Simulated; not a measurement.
# C₂H₄B₂O: trial inputs and their diagnosis

3 inputs were typed for C₂H₄B₂O. Each is run as it stands; the log then has to tell whether the result can be used.

Method: the settings change from run to run; program: unnamed code, Gaussian basis.

## Step 1: The molecule

The structure was relaxed beforehand with PBE0-D4 in a triple-zeta def2 set.

SMILES `BC#CBO`, 9 atoms, charge 0, spin multiplicity 1.

Atoms are counted from 1 here; the program's logs count them from 0.

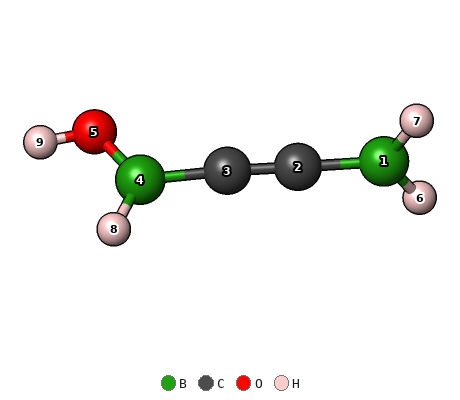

The geometry (boron green, carbon dark grey, oxygen red, hydrogen pink); atoms are numbered from 1 in the order of the file.

Coordinates:

```xyz
9

B     1.2901   -0.1109    2.1881
C     0.5015   -0.0197    0.9269
C    -0.1352    0.0474   -0.1136
B    -0.9886    0.1821   -1.3587
O    -0.5830   -0.4014   -2.5082
H     1.0919   -1.0100    2.9479
H     2.1154    0.7162    2.4328
H    -2.0108    0.8066   -1.2972
H    -1.1929   -0.2565   -3.2351
```

## Step 2: Try 1

Contents of in.yaml:

```yaml
crystal:
  periodic: [false, false, false]
  atoms:
    - {symbol: B, position_ang: [1.290100, -0.110867, 2.188111]}
    - {symbol: C, position_ang: [0.501541, -0.019673, 0.926932]}
    - {symbol: C, position_ang: [-0.135204, 0.047393, -0.113639]}
    - {symbol: B, position_ang: [-0.988582, 0.182058, -1.358655]}
    - {symbol: O, position_ang: [-0.583006, -0.401423, -2.508233]}
    - {symbol: H, position_ang: [1.091930, -1.010001, 2.947892]}
    - {symbol: H, position_ang: [2.115372, 0.716214, 2.432751]}
    - {symbol: H, position_ang: [-2.010821, 0.806644, -1.297215]}
    - {symbol: H, position_ang: [-1.192932, -0.256546, -3.235143]}
basis:
  gaussian: {orbitals: def2-mTZVPP, final_grid: {core_spheres: 20, valence_spheres: 16, degree: 47}}
hamiltonian: {xc: {name: B3LYP-D3}}
```

The run is started by

```
$ dft run in.yaml --threads 2 --pin off --events-out ev --progress --plain --max-ram 4352MiB
```

The log of the run:

```text
Error: YAML parse error: error: line 15 column 19: hamiltonian.xc: no functional is named "B3LYP-D3"; the names, which are not case-sensitive, are SVWN5, SPW92, PBE, PBE0, PBEsol, revPBE, revPBE0, RPBE, rPW86-PBE, HSE06, wPBEh, LC-wPBE, HISS, HF, BLYP, B3LYP, B3LYP5, BHLYP, CAM-B3LYP, r2SCAN, r2SCANh, r2SCAN0, r2SCAN50, B97, wB97, wB97X, wB97X-V, B97M-V, wB97M-V, B2PLYP, B2GP-PLYP, PBE0-DH, PBE-QIDH
  --> <input>:15:19
   |
13 | basis:
14 |   gaussian: {orbitals: def2-mTZVPP, final_grid: {core_spheres: 20, valence_spheres:…
15 | hamiltonian: {xc: {name: B3LYP-D3}}
   |                   ^ hamiltonian.xc: no functional is named "B3LYP-D3"; the names, which are not case-sensitive, are SVWN5, SPW92, PBE, PBE0, PBEsol, revPBE, revPBE0, RPBE, rPW86-PBE, HSE06, wPBEh, LC-wPBE, HISS, HF, BLYP, B3LYP, B3LYP5, BHLYP, CAM-B3LYP, r2SCAN, r2SCANh, r2SCAN0, r2SCAN50, B97, wB97, wB97X, wB97X-V, B97M-V, wB97M-V, B2PLYP, B2GP-PLYP, PBE0-DH, PBE-QIDH
```

It took 0.05 s on 2 threads of Arm Neoverse V1, shared host.

What is wrong: Refused before any calculation. The method's name isn't one that the program takes here. Cure: name a functional that the program knows.

## Step 3: Try 2

Contents of in.yaml:

```yaml
crystal:
  periodic: [false, false, false]
  atoms:
    - {symbol: B, position_ang: [1.290100, -0.110867, 2.188111]}
    - {symbol: C, position_ang: [0.501541, -0.019673, 0.926932]}
    - {symbol: C, position_ang: [-0.135204, 0.047393, -0.113639]}
    - {symbol: B, position_ang: [-0.988582, 0.182058, -1.358655]}
    - {symbol: O, position_ang: [-0.583006, -0.401423, -2.508233]}
    - {symbol: H, position_ang: [1.091930, -1.010001, 2.947892]}
    - {symbol: H, position_ang: [2.115372, 0.716214, 2.432751]}
    - {symbol: H, position_ang: [-2.010821, 0.806644, -1.297215]}
    - {symbol: H, position_ang: [-1.192932, -0.256546, -3.235143]}
basis:
  gaussian: {orbitals: STO-3G}
total_charge: -3
magnetization: {spin_polarized: true, initial_magnetization: 1}
hamiltonian: {xc: {name: HF}}
correlation: {method: ccsdt, electrons: all}
scf: {lower_state_search: light}
```

Same command.

The log of the run, cut to the lines that bear on the results:

```text
Functional definition: HF
  name "HF"
  cite "Fock, Z. Phys. 61, 126 (1930) doi:10.1007/BF01340294"
  parent pbe
[...]
537 factors; integrals over basis functions are off by at most 5.3e-8 eV
[...]
mean field -5398.35249812 eV, -198.3857951711 hartree, gradient 2.7e-6 eV, S^2 0.867139; 5 other end points of the search recorded, 0 dependent functions left out
determinant -5398.35249812 eV, -198.3857951711 hartree, with singles and doubles -5405.58020256 eV, -198.6514084102 hartree
determinant -5397.66273343 eV, -198.3604467862 hartree, with singles and doubles -5404.86061998 eV, -198.6249642383 hartree
reference -5398.35249812 eV, -198.3857951711 hartree; 19, 18 occupied and 10, 11 virtual orbitals, 537 factors
second order -5.85625565 eV of doubles, -0.00000000 eV of singles
cycle   1  -6.56461044 eV  change   -7.1e-1 eV  update   1.0e-1
[...]
cycle  18  -7.43110040 eV  change    1.1e-7 eV  update   3.0e-6
Total energy: -5405.78359852 eV, -198.6588830740 hartree
```

Wall time 19 s (2 threads of Arm Neoverse V1, shared host); peak memory 0.34 GiB.

**Diagnosis.** The run converged, but a converged run isn't a right one. The charge is far from anything that the molecule holds. It asks for charge -3; the species has 0. Its energy belongs to another ion. Fix: type the charge that the molecule really has.

## Step 4: Try 3

Contents of in.yaml:

```yaml
crystal:
  periodic: [false, false, false]
  atoms:
    - {symbol: B, position_ang: [1.290100, -0.110867, 2.188111]}
    - {symbol: C, position_ang: [0.501541, -0.019673, 0.926932]}
    - {symbol: C, position_ang: [-0.135204, 0.047393, -0.113639]}
    - {symbol: B, position_ang: [-0.988582, 0.182058, -1.358655]}
    - {symbol: O, position_ang: [-0.583006, -0.401423, -2.508233]}
    - {symbol: H, position_ang: [1.091930, -1.010001, 2.947892]}
    - {symbol: H, position_ang: [2.115372, 0.716214, 2.432751]}
    - {symbol: H, position_ang: [-2.010821, 0.806644, -1.297215]}
    - {symbol: H, position_ang: [-1.192932, -0.256546, -3.235143]}
basis:
  gaussian: {orbitals: cc-pVDZ}
hamiltonian: {xc: {name: HF}, dispersion: d4}
```

Same command.

The log of the run:

```text
Functional definition: HF
  name "HF"
  cite "Fock, Z. Phys. 61, 126 (1930) doi:10.1007/BF01340294"
  parent pbe
  exchange = exact_x
  correlation = 0
831 factors; integrals over basis functions are off by at most 8.8e-4 eV
mean field evaluation 1: about -5501.8193 eV, gradient 3.4e1 eV
mean field evaluation 2: about -5501.9991 eV, gradient 3.4e1 eV
mean field evaluation 4: about -5505.0350 eV, gradient 3.9e0 eV
mean field evaluation 8: about -5505.0949 eV, gradient 3.1e-1 eV
mean field evaluation 16: about -5505.0966 eV, gradient 1.9e-5 eV
mean field -5505.09663669 eV, -202.3085699099 hartree, gradient 1.9e-5 eV, S^2 0.000000; 0 other end points of the search recorded, 0 dependent functions left out
reference -5505.09663669 eV, -202.3085699099 hartree; 17, 17 occupied and 73, 73 virtual orbitals, 831 factors
Total energy: -5505.60718121 eV, -202.3273320747 hartree
```

It took 0.5 s on 2 threads of Arm Neoverse V1, shared host.

The program accepted this input and the run converged.

## Step 5: How the tries ended

```
try                 level      ended                                                    cause    time
  1  B3LYP-D3/def2-mTZVPP    refused  the method's name isn't one that the program takes here  0.05 s
  2          CCSDT/STO-3G  converged  the charge is far from anything that the molecule holds    19 s
  3            HF/cc-pVDZ  converged                                                            0.5 s
```

In words: 1 refused, 2 converged. A refusal costs next to no computing time. The dangerous case is the input that converges on a wrong geometry, charge, spin, basis or grid: often only a look at the input shows it.
